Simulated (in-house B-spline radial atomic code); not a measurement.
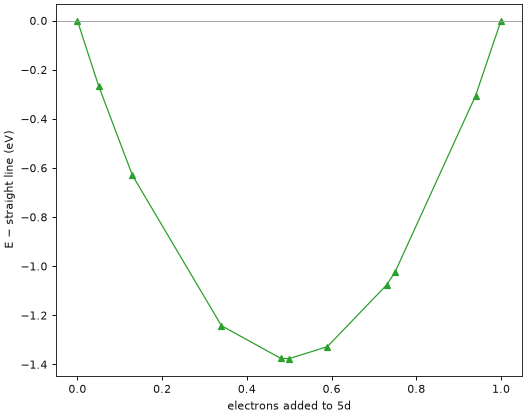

Level of theory: non-relativistic OLYP, spin-polarised, spherical fractional occupations, point nucleus, basis-set limit. Computed with an in-house B-spline radial code. The occupation of the 5d shell is varied from Ta³⁺ ([Xe] 4f14 5d2 (high spin)) to Ta²⁺ ([Xe] 4f14 5d3 (high spin)), with spherical fractional occupations. The plot shows the total energy less the straight line between the end points.

Is the energy convex or concave in the occupation, and by how much?

Answer. The curve is convex (below the straight line), with the largest deviation among the points computed, −1.38 eV, at 0.5. The end points differ by 25.1 eV, the energy to take the electron out. Convexity is the mark of the delocalisation error, which puts fractional charges too low; for p, d and f shells the spherical spreading of the fraction adds to it.

Timing: 11 timed runs behind this took 0.14 to 0.28 s of wall time each (median 0.16 s), on one thread (processor not recorded).
